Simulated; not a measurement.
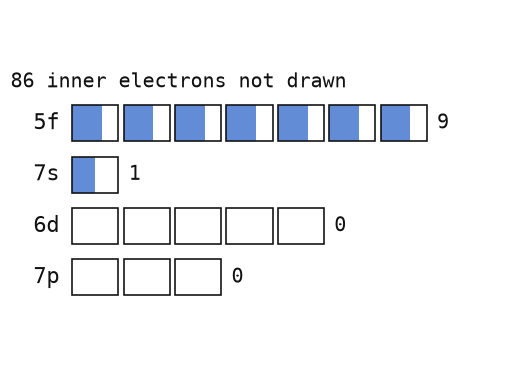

Figure 1. The outer shells as the input fills them: a box for each of the 2l + 1 orbitals, shaded by the share of the shell that is filled, with the electron count at the right.

**Atomic calculation, with input and output: Bk⁺**

The Bk⁺ ion in the configuration [Rn] 5f9 7s1 (open shells shared over both j by 2j + 1). Computed at this level: Dirac Kohn-Sham, LDA (Slater exchange, Perdew-Wang correlation), spin-unpolarised, spherical densities, point nucleus (the in-house radial solver).

### Summary

```tsv
quantity	value
outcome	converged
total energy	−32213.0186 hartree
kinetic energy	40838.4845 hartree
electron–nucleus energy	−84439.9444 hartree
Hartree energy	11901.5285 hartree
exchange–correlation energy	−513.087266 hartree
radius at density 0.001 e/bohr³	4.45 bohr
SCF iterations	16
hardware	1 thread of Arm Neoverse V2, 108 GiB of memory available, shared host
```

### Input
```
Z 97
configuration [Rn] 5f9 7s1 6d0 7p0
relativity Dirac
functional lda,pw
spin unpolarised
j_filling average
nucleus point
c 137.035999084
```

Energies in input and log are in hartree, lengths in bohr.

The run was one of a batch that the task file lists, launched with:
```bash
python <driver script> task.json out
```

### Log
```
1s1/2   1   2.0000       -4847.99226294
2s1/2   1   2.0000        -924.24066887
2p1/2   1   2.0000        -892.54018734
2p3/2   1   4.0000        -708.89064564
3s1/2   1   2.0000        -237.33222854
3p1/2   1   2.0000        -222.96115708
3p3/2   1   4.0000        -180.05570349
3d3/2   1   4.0000        -157.84703745
3d5/2   1   6.0000        -149.42265530
4s1/2   1   2.0000         -62.42127619
4p1/2   1   2.0000         -55.86050948
4p3/2   1   4.0000         -44.36757578
4d3/2   1   4.0000         -34.09600598
4d5/2   1   6.0000         -32.02598933
4f5/2   1   6.0000         -18.48222675
4f7/2   1   8.0000         -17.91889732
5s1/2   1   2.0000         -14.34905966
5p1/2   1   2.0000         -11.69860937
5p3/2   1   4.0000          -8.78864538
5d3/2   1   4.0000          -4.93981402
5d5/2   1   6.0000          -4.50782207
5f5/2   1   3.8571          -0.40495261
5f7/2   1   5.1429          -0.35118970
6s1/2   1   2.0000          -2.24301128
6p1/2   1   2.0000          -1.46894384
6p3/2   1   4.0000          -1.01980976
7s1/2   1   1.0000          -0.35140014
6d3/2   1   0.0000          -0.26560120
6d5/2   1   0.0000          -0.24377798
7p1/2   1   0.0000          -0.22376942
7p3/2   1   0.0000          -0.18343133
Etot -32213.018629844046
Ekin 40838.484530799135
Encl -84439.94439995784
Eh 11901.528505215576
Exc -513.0872659009196
err 9.475244639612572e-09
it 16
```

### Slater integrals of the outer shells (hartree)

```csv
integral,value
"F0(5f7/2,5f7/2)",0.7279
"F2(5f7/2,5f7/2)",0.3520
"F4(5f7/2,5f7/2)",0.2271
"F6(5f7/2,5f7/2)",0.1658
"F0(5f7/2,7s1/2)",0.3163
"G3(5f7/2,7s1/2)",0.0211
"F0(5f7/2,5f5/2)",0.7415
"F2(5f7/2,5f5/2)",0.3594
```

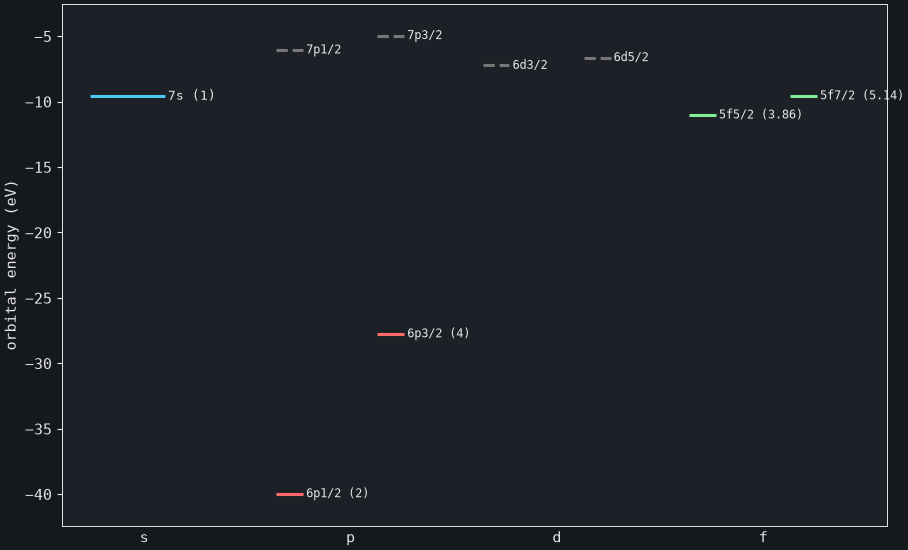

Figure 2. The outer levels are drawn by angular momentum (occupations in brackets, the lower j at the left of each column, empty levels dashed). The highest occupied level is 5f7/2 at −9.56 eV. From the top down the occupied levels run 5f7/2 (−9.56 eV), 7s (−9.56 eV), 5f5/2 (−11.0 eV), 6p3/2 (−27.8 eV), 6p1/2 (−40.0 eV). The lowest empty level drawn is 6d3/2 at −7.23 eV. Spin-orbit splittings: 7p 1.10 eV, 6d 0.594 eV, 5f 1.46 eV, 6p 12.2 eV.

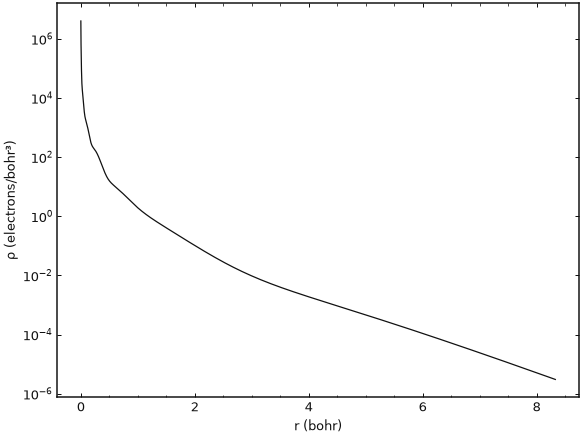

Figure 3. The electron density ρ(r) on a logarithmic scale. The density falls from 4.0×10⁶ electrons/bohr³ at the inner end (r = 0.00052 bohr) to 0.001 at r = 4.45 bohr, a common measure of the size of an atom or ion. The steps in the slope mark the shells; the radial density has its minima at 0.017, 0.069 and 0.19 bohr.

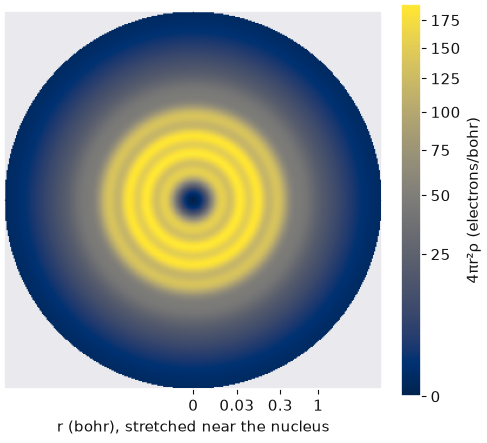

Figure 4. The radial density 4πr²ρ as a disc about the nucleus, with the radius drawn as r to the power 0.3. There are 4 maxima, at r = 0.00790, 0.0388, 0.109 and 0.267 bohr, parted by minima at 0.0168, 0.0685 and 0.192 bohr, inside which lie 2.1, 10.8 and 30.2 electrons. The configuration has 7 principal shells, so not every shell has a maximum of its own.

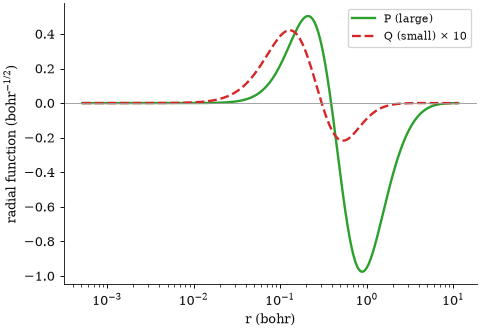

Figure 5. The large and small radial components of the 5f5/2 spinor. The spinor has κ = 3: the large component has l = 3 and 1 radial node (r = 0.390 bohr), the small one has l = 2. The small component carries 0.043 % of the norm; ⟨r⟩ = 1.22 bohr and the eigenvalue is −11.0 eV.

Run time: the run behind this took 0.24 s on one thread of Arm Neoverse V2. The machine was shared with other jobs.
